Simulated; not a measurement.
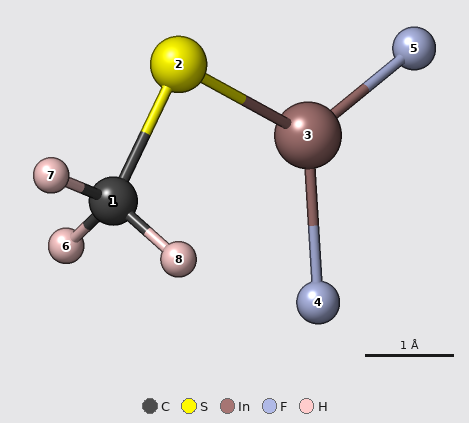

Fig. 1: The input geometry (ball-and-stick view, seen at a tilt; atoms are numbered from 1 in the order of the input). Sticks mark near contacts. Bond lengths as drawn: C–H 1.09 Å, C–S 1.82 Å, F–In 1.93 to 1.94 Å and In–S 2.34 Å.

**Run report: CH$_{3}$F$_{2}$InS, molecular dynamics (part 1 of 3)**

CH$_{3}$F$_{2}$InS, SMILES C[S][In]([F])[F], computed with UKS revPBE-d3bj/def2-SVP.

The geometry comes from this level: PBE0-D4/def2-TZVP. Figures and captions count atoms from 1; the log counts them from 0 in places.

### What the program printed
```
Functional definition: revPBE
  name "revPBE"
  cite "Zhang & Yang, Phys. Rev. Lett. 80, 890 (1998) doi:10.1103/PhysRevLett.80.890"
  cite "Perdew, Burke & Ernzerhof, Phys. Rev. Lett. 77, 3865 (1996) doi:10.1103/PhysRevLett.77.3865"
  parameter kappa = 1.245
  parameter beta = 0.06672455060314922
  exchange = pbe_x(kappa = kappa, mu = beta*pi^2/3)
  correlation = pbe_c(beta = beta)
1149 factors; their error is unknown
mean field evaluation 1: about -22509.4486 eV, gradient 5.0e1 eV
mean field evaluation 2: about -22435.3321 eV, gradient 1.5e2 eV
mean field evaluation 4: about -22518.9548 eV, gradient 1.1e1 eV
mean field evaluation 8: about -22519.5410 eV, gradient 2.9e-1 eV
mean field evaluation 16: about -22519.4887 eV, gradient 2.5e-5 eV
mean field -22519.48871699 eV, -827.5759460918 hartree, gradient 2.5e-5 eV, S^2 0.000000; 0 other end points of the search recorded, 0 dependent functions left out
the calculation of the forces begins
reference -22519.48878155 eV, -827.5759484641 hartree; 32, 32 occupied and 69, 69 virtual orbitals, 1149 factors
md step     0: t =     0.00 fs  T =  1500.0 K  F+E_penalty+E_count = -22519.87367968 eV  E_kin = 1.163340 eV  conserved = -22518.71033969 eV  (31 SCF iters)
these checks for a lower state are left out or cut short: starts, cluster_reference, orbital_swaps, neighbouring_geometries, increment
1149 factors; their error is unknown
mean field -22519.49971203 eV, -827.5763501520 hartree, gradient 2.2e-5 eV, S^2 0.000000; 0 other end points of the search recorded, 0 dependent functions left out
the calculation of the forces begins
reference -22519.49977656 eV, -827.5763525233 hartree; 32, 32 occupied and 69, 69 virtual orbitals, 1149 factors
md step     1: t =     0.50 fs  T =  1513.7 K  F+E_penalty+E_count = -22519.88426012 eV  E_kin = 1.173979 eV  conserved = -22518.71028133 eV  (32 SCF iters, 3 dispersion substeps)
[... from here on the SCF iterations and repeated set-up lines of each step are left out, up to the last step ...]
md step     2: t =     1.00 fs  T =  1513.6 K  F+E_penalty+E_count = -22519.88398234 eV  E_kin = 1.173908 eV  conserved = -22518.71007409 eV  (32 SCF iters, 3 dispersion substeps)
md step     3: t =     1.50 fs  T =  1503.6 K  F+E_penalty+E_count = -22519.87596371 eV  E_kin = 1.166136 eV  conserved = -22518.70982589 eV  (31 SCF iters, 3 dispersion substeps)
md step     4: t =     2.00 fs  T =  1488.4 K  F+E_penalty+E_count = -22519.86397495 eV  E_kin = 1.154324 eV  conserved = -22518.70964834 eV  (34 SCF iters, 3 dispersion substeps)
md step     5: t =     2.50 fs  T =  1471.4 K  F+E_penalty+E_count = -22519.85076602 eV  E_kin = 1.141172 eV  conserved = -22518.70959013 eV  (34 SCF iters, 3 dispersion substeps)
md step     6: t =     3.00 fs  T =  1454.0 K  F+E_penalty+E_count = -22519.83729996 eV  E_kin = 1.127674 eV  conserved = -22518.70962312 eV  (34 SCF iters, 3 dispersion substeps)
md step     7: t =     3.50 fs  T =  1435.7 K  F+E_penalty+E_count = -22519.82312554 eV  E_kin = 1.113445 eV  conserved = -22518.70967930 eV  (33 SCF iters, 3 dispersion substeps)
md step     8: t =     4.00 fs  T =  1415.3 K  F+E_penalty+E_count = -22519.80735034 eV  E_kin = 1.097646 eV  conserved = -22518.70970759 eV  (34 SCF iters, 3 dispersion substeps)
md step     9: t =     4.50 fs  T =  1392.2 K  F+E_penalty+E_count = -22519.78943970 eV  E_kin = 1.079758 eV  conserved = -22518.70969317 eV  (33 SCF iters, 3 dispersion substeps)
md step    10: t =     5.00 fs  T =  1366.5 K  F+E_penalty+E_count = -22519.76947223 eV  E_kin = 1.059841 eV  conserved = -22518.70965386 eV  (34 SCF iters, 3 dispersion substeps)
md step    11: t =     5.50 fs  T =  1338.8 K  F+E_penalty+E_count = -22519.74793206 eV  E_kin = 1.038358 eV  conserved = -22518.70961217 eV  (34 SCF iters, 3 dispersion substeps)
md step    12: t =     6.00 fs  T =  1309.9 K  F+E_penalty+E_count = -22519.72539630 eV  E_kin = 1.015877 eV  conserved = -22518.70957805 eV  (34 SCF iters, 3 dispersion substeps)
md step    13: t =     6.50 fs  T =  1280.3 K  F+E_penalty+E_count = -22519.70239551 eV  E_kin = 0.992938 eV  conserved = -22518.70954293 eV  (34 SCF iters, 3 dispersion substeps)
md step    14: t =     7.00 fs  T =  1250.9 K  F+E_penalty+E_count = -22519.67952436 eV  E_kin = 0.970152 eV  conserved = -22518.70949121 eV  (34 SCF iters, 3 dispersion substeps)
md step    15: t =     7.50 fs  T =  1222.8 K  F+E_penalty+E_count = -22519.65764507 eV  E_kin = 0.948386 eV  conserved = -22518.70941877 eV  (34 SCF iters, 3 dispersion substeps)
md step    16: t =     8.00 fs  T =  1197.5 K  F+E_penalty+E_count = -22519.63791111 eV  E_kin = 0.928771 eV  conserved = -22518.70934790 eV  (34 SCF iters, 3 dispersion substeps)
md step    17: t =     8.50 fs  T =  1176.4 K  F+E_penalty+E_count = -22519.62140728 eV  E_kin = 0.912349 eV  conserved = -22518.70932326 eV  (34 SCF iters, 3 dispersion substeps)
md step    18: t =     9.00 fs  T =  1159.7 K  F+E_penalty+E_count = -22519.60847838 eV  E_kin = 0.899423 eV  conserved = -22518.70938554 eV  (31 SCF iters, 3 dispersion substeps)
md step    19: t =     9.50 fs  T =  1146.3 K  F+E_penalty+E_count = -22519.59814563 eV  E_kin = 0.889016 eV  conserved = -22518.70953531 eV  (33 SCF iters, 3 dispersion substeps)
md step    20: t =    10.00 fs  T =  1133.2 K  F+E_penalty+E_count = -22519.58812527 eV  E_kin = 0.878897 eV  conserved = -22518.70971855 eV  (33 SCF iters, 3 dispersion substeps)
md step    21: t =    10.50 fs  T =  1117.1 K  F+E_penalty+E_count = -22519.57566636 eV  E_kin = 0.866406 eV  conserved = -22518.70984451 eV  (32 SCF iters, 3 dispersion substeps)
md step    22: t =    11.00 fs  T =  1095.7 K  F+E_penalty+E_count = -22519.55889537 eV  E_kin = 0.849743 eV  conserved = -22518.70984045 eV  (32 SCF iters, 3 dispersion substeps)
md step    23: t =    11.50 fs  T =  1068.9 K  F+E_penalty+E_count = -22519.53789460 eV  E_kin = 0.828997 eV  conserved = -22518.70969847 eV  (34 SCF iters, 3 dispersion substeps)
md step    24: t =    12.00 fs  T =  1039.5 K  F+E_penalty+E_count = -22519.51478670 eV  E_kin = 0.806215 eV  conserved = -22518.70949373 eV  (33 SCF iters, 3 dispersion substeps)
md step    25: t =    12.50 fs  T =  1011.3 K  F+E_penalty+E_count = -22519.49261577 eV  E_kin = 0.784328 eV  conserved = -22518.70934103 eV  (35 SCF iters, 3 dispersion substeps)
md step    26: t =    13.00 fs  T =   987.1 K  F+E_penalty+E_count = -22519.47364905 eV  E_kin = 0.765521 eV  conserved = -22518.70932071 eV  (34 SCF iters, 3 dispersion substeps)
md step    27: t =    13.50 fs  T =   967.2 K  F+E_penalty+E_count = -22519.45818676 eV  E_kin = 0.750102 eV  conserved = -22518.70942715 eV  (34 SCF iters, 3 dispersion substeps)
md step    28: t =    14.00 fs  T =   949.7 K  F+E_penalty+E_count = -22519.44463132 eV  E_kin = 0.736553 eV  conserved = -22518.70958112 eV  (34 SCF iters, 3 dispersion substeps)
md step    29: t =    14.50 fs  T =   931.7 K  F+E_penalty+E_count = -22519.43063710 eV  E_kin = 0.722619 eV  conserved = -22518.70969224 eV  (34 SCF iters, 3 dispersion substeps)
md step    30: t =    15.00 fs  T =   911.1 K  F+E_penalty+E_count = -22519.41445742 eV  E_kin = 0.706599 eV  conserved = -22518.70971308 eV  (34 SCF iters, 3 dispersion substeps)
md step    31: t =    15.50 fs  T =   887.2 K  F+E_penalty+E_count = -22519.39568898 eV  E_kin = 0.688083 eV  conserved = -22518.70965162 eV  (34 SCF iters, 3 dispersion substeps)
md step    32: t =    16.00 fs  T =   861.2 K  F+E_penalty+E_count = -22519.37520582 eV  E_kin = 0.667904 eV  conserved = -22518.70954656 eV  (34 SCF iters, 3 dispersion substeps)
md step    33: t =    16.50 fs  T =   835.0 K  F+E_penalty+E_count = -22519.35460146 eV  E_kin = 0.647615 eV  conserved = -22518.70943842 eV  (35 SCF iters, 3 dispersion substeps)
md step    34: t =    17.00 fs  T =   810.9 K  F+E_penalty+E_count = -22519.33558141 eV  E_kin = 0.628899 eV  conserved = -22518.70935006 eV  (35 SCF iters, 3 dispersion substeps)
md step    35: t =    17.50 fs  T =   790.7 K  F+E_penalty+E_count = -22519.31959288 eV  E_kin = 0.613199 eV  conserved = -22518.70928569 eV  (35 SCF iters, 3 dispersion substeps)
md step    36: t =    18.00 fs  T =   775.7 K  F+E_penalty+E_count = -22519.30771990 eV  E_kin = 0.601603 eV  conserved = -22518.70924258 eV  (34 SCF iters, 3 dispersion substeps)
md step    37: t =    18.50 fs  T =   767.0 K  F+E_penalty+E_count = -22519.30068381 eV  E_kin = 0.594829 eV  conserved = -22518.70922566 eV  (32 SCF iters, 3 dispersion substeps)
md step    38: t =    19.00 fs  T =   764.8 K  F+E_penalty+E_count = -22519.29873931 eV  E_kin = 0.593113 eV  conserved = -22518.70925484 eV  (34 SCF iters, 3 dispersion substeps)
md step    39: t =    19.50 fs  T =   768.4 K  F+E_penalty+E_count = -22519.30137015 eV  E_kin = 0.595916 eV  conserved = -22518.70935610 eV  (34 SCF iters, 3 dispersion substeps)
md step    40: t =    20.00 fs  T =   775.7 K  F+E_penalty+E_count = -22519.30692805 eV  E_kin = 0.601583 eV  conserved = -22518.70953706 eV  (34 SCF iters, 3 dispersion substeps)
md step    41: t =    20.50 fs  T =   783.1 K  F+E_penalty+E_count = -22519.31257734 eV  E_kin = 0.607315 eV  conserved = -22518.70976148 eV  (34 SCF iters, 3 dispersion substeps)
md step    42: t =    21.00 fs  T =   786.2 K  F+E_penalty+E_count = -22519.31490289 eV  E_kin = 0.609781 eV  conserved = -22518.70994568 eV  (34 SCF iters, 3 dispersion substeps)
md step    43: t =    21.50 fs  T =   781.9 K  F+E_penalty+E_count = -22519.31120452 eV  E_kin = 0.606376 eV  conserved = -22518.70999097 eV  (34 SCF iters, 3 dispersion substeps)
md step    44: t =    22.00 fs  T =   769.3 K  F+E_penalty+E_count = -22519.30096606 eV  E_kin = 0.596634 eV  conserved = -22518.70984439 eV  (34 SCF iters, 3 dispersion substeps)
md step    45: t =    22.50 fs  T =   751.6 K  F+E_penalty+E_count = -22519.28659159 eV  E_kin = 0.582911 eV  conserved = -22518.70955180 eV  (34 SCF iters, 3 dispersion substeps)
md step    46: t =    23.00 fs  T =   734.5 K  F+E_penalty+E_count = -22519.27264786 eV  E_kin = 0.569628 eV  conserved = -22518.70925568 eV  (34 SCF iters, 3 dispersion substeps)
md step    47: t =    23.50 fs  T =   723.6 K  F+E_penalty+E_count = -22519.26369861 eV  E_kin = 0.561192 eV  conserved = -22518.70911491 eV  (34 SCF iters, 3 dispersion substeps)
md step    48: t =    24.00 fs  T =   721.7 K  F+E_penalty+E_count = -22519.26192695 eV  E_kin = 0.559722 eV  conserved = -22518.70919698 eV  (35 SCF iters, 3 dispersion substeps)
md step    49: t =    24.50 fs  T =   727.3 K  F+E_penalty+E_count = -22519.26611386 eV  E_kin = 0.564073 eV  conserved = -22518.70943401 eV  (34 SCF iters, 3 dispersion substeps)
these checks for a lower state are left out or cut short: starts, cluster_reference, orbital_swaps, neighbouring_geometries, increment
1149 factors; their error is unknown
mean field -22518.90466877 eV, -827.5544827157 hartree, gradient 1.5e-5 eV, S^2 0.000000; 0 other end points of the search recorded, 0 dependent functions left out
the calculation of the forces begins
reference -22518.90473294 eV, -827.5544850737 hartree; 32, 32 occupied and 69, 69 virtual orbitals, 1149 factors
1149 factors; their error is unknown
mean field evaluation 416: about -22518.9576 eV, gradient 1.2e-1 eV
mean field -22518.90466877 eV, -827.5544827157 hartree, gradient 1.4e-5 eV, S^2 0.000000; 1 other end points of the search recorded, 0 dependent functions left out
the calculation of the forces begins
reference -22518.90473294 eV, -827.5544850737 hartree; 32, 32 occupied and 69, 69 virtual orbitals, 1149 factors
md step    50: t =    25.00 fs  T =   735.9 K  F+E_penalty+E_count = -22519.27261434 eV  E_kin = 0.570745 eV  conserved = -22518.70968131 eV  (32 SCF iters, 3 dispersion substeps)
```

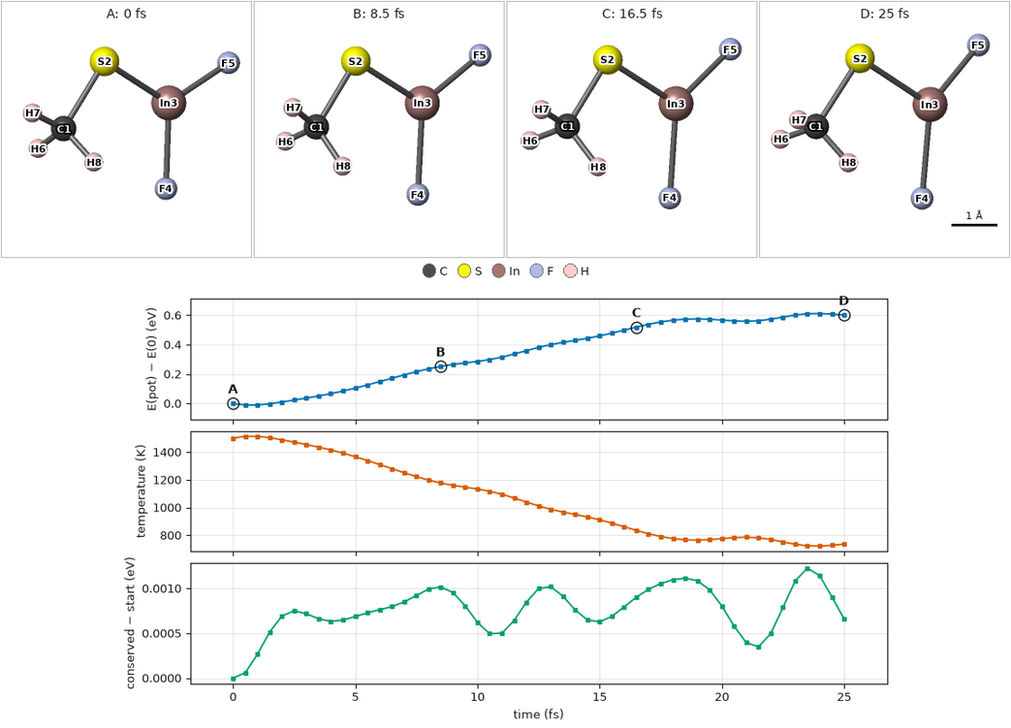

Fig. 2: Frames of the molecular dynamics (ball-and-stick, seen at a tilt) above the curves, on which the letters mark them. The trajectory kept here has 51 frames over 25 fs. The temperature starts at 1500 K, ranges from 722 to 1514 K and averages 820 K over the second half. The potential energy ends 0.601 eV above its first value. The conserved quantity stays within 0.0012 eV. After an unweighted best fit of the last frame on the first, the root-mean-square displacement is 0.27 Å.

```
Total energy: -22519.27267851 eV, -827.5680068239 hartree
Atom 0 at    -0.558049    -0.546658     1.431105 Å, force    -0.484746     0.904345    -0.094788 eV/Å
Atom 1 at     0.658885     0.853327     1.052744 Å, force    -0.271718    -0.456138     0.150290 eV/Å
Atom 2 at     0.724321     0.783729    -1.391392 Å, force    -0.746073     0.799969    -1.932214 eV/Å
Atom 3 at    -0.638423    -0.462698    -2.527022 Å, force     1.571491     1.267739     1.223126 eV/Å
Atom 4 at     1.619295     2.467973    -2.417490 Å, force    -0.912802    -1.960887     1.061499 eV/Å
Atom 5 at    -1.625482    -0.184427     1.283600 Å, force     0.879045    -0.274525     0.417170 eV/Å
Atom 6 at    -0.362655    -0.998555     2.435268 Å, force    -0.049881     0.563360    -0.200831 eV/Å
Atom 7 at    -0.361832    -1.315500     0.702682 Å, force     0.014684    -0.843862    -0.624252 eV/Å
Dipole moment:    -0.048534    -0.459305     0.701314 e Å
```

### Trajectory as extended XYZ (Å, eV, eV/Å), 51 frames, from step=0 to step=50
```
8
Properties=species:S:1:pos:R:3:forces:R:3 step=0 time_fs=0.0 energy=-22519.87368 temperature=1500.0
C    -0.4739   -0.6285    1.2534    0.0694   0.0908  -0.0481
S     0.6703    0.7650    0.9794    0.3542   0.3918   0.7327
In    0.6691    0.8688   -1.3565    0.0093  -0.0010   0.2972
F    -0.4036   -0.3782   -2.3883   -0.5680  -0.6629  -0.5007
F     1.6319    2.0812   -2.5100    0.5614   0.7046  -0.6161
H    -1.4696   -0.4109    0.8731   -0.5714   0.0898  -0.2025
H    -0.5255   -0.7477    2.3358   -0.0384  -0.0774   0.5730
H    -0.0987   -1.5497    0.8130    0.1834  -0.5357  -0.2354
8
Properties=species:S:1:pos:R:3:forces:R:3 step=1 time_fs=0.5 energy=-22519.88426 temperature=1513.7
C    -0.4725   -0.6250    1.2534   -0.3901   0.4212   0.1815
S     0.6688    0.7657    0.9807    0.4211   0.4179   0.6713
In    0.6704    0.8670   -1.3563   -0.0056  -0.0066   0.0844
F    -0.4105   -0.3819   -2.3930   -0.4514  -0.5293  -0.3922
F     1.6330    2.0914   -2.5098    0.4652   0.5830  -0.5034
H    -1.4790   -0.3952    0.8777   -0.2390  -0.0320  -0.0308
H    -0.5048   -0.7463    2.3402   -0.1142  -0.0357   0.4529
H    -0.1102   -1.5461    0.8267    0.3140  -0.8186  -0.4636
8
Properties=species:S:1:pos:R:3:forces:R:3 step=2 time_fs=1.0 energy=-22519.88398 temperature=1513.6
C    -0.4712   -0.6215    1.2534   -0.8085   0.6877   0.4193
S     0.6674    0.7665    0.9821    0.4861   0.4429   0.6095
In    0.6716    0.8652   -1.3561   -0.0206  -0.0084  -0.1230
F    -0.4175   -0.3857   -2.3978   -0.3373  -0.4000  -0.2865
F     1.6341    2.1017   -2.5098    0.3715   0.4622  -0.3935
H    -1.4890   -0.3796    0.8822    0.0904  -0.1576   0.1318
H    -0.4843   -0.7449    2.3456   -0.1911   0.0091   0.2930
H    -0.1210   -1.5445    0.8393    0.4094  -1.0360  -0.6506
8
Properties=species:S:1:pos:R:3:forces:R:3 step=3 time_fs=1.5 energy=-22519.87596 temperature=1503.6
C    -0.4701   -0.6178    1.2535   -1.1441   0.8442   0.6409
S     0.6659    0.7674    0.9835    0.5487   0.4673   0.5477
In    0.6729    0.8633   -1.3559   -0.0357  -0.0064  -0.3240
F    -0.4246   -0.3896   -2.4027   -0.2259  -0.2755  -0.1840
F     1.6354    2.1121   -2.5098    0.2805   0.3428  -0.2869
H    -1.4988   -0.3644    0.8870    0.3878  -0.2779   0.2741
H    -0.4643   -0.7436    2.3518   -0.2686   0.0536   0.1110
H    -0.1307   -1.5454    0.8503    0.4573  -1.1480  -0.7788
```

Run time: a run of the calculation behind this (8 atoms in its input) took 86 s of wall time on 4 threads of Arm Neoverse V1. Launch command: `dft run in.yaml --threads 4 --pin off --events-out ev --progress --plain --max-ram 10444MiB`. The host was shared, and the program was a development build.
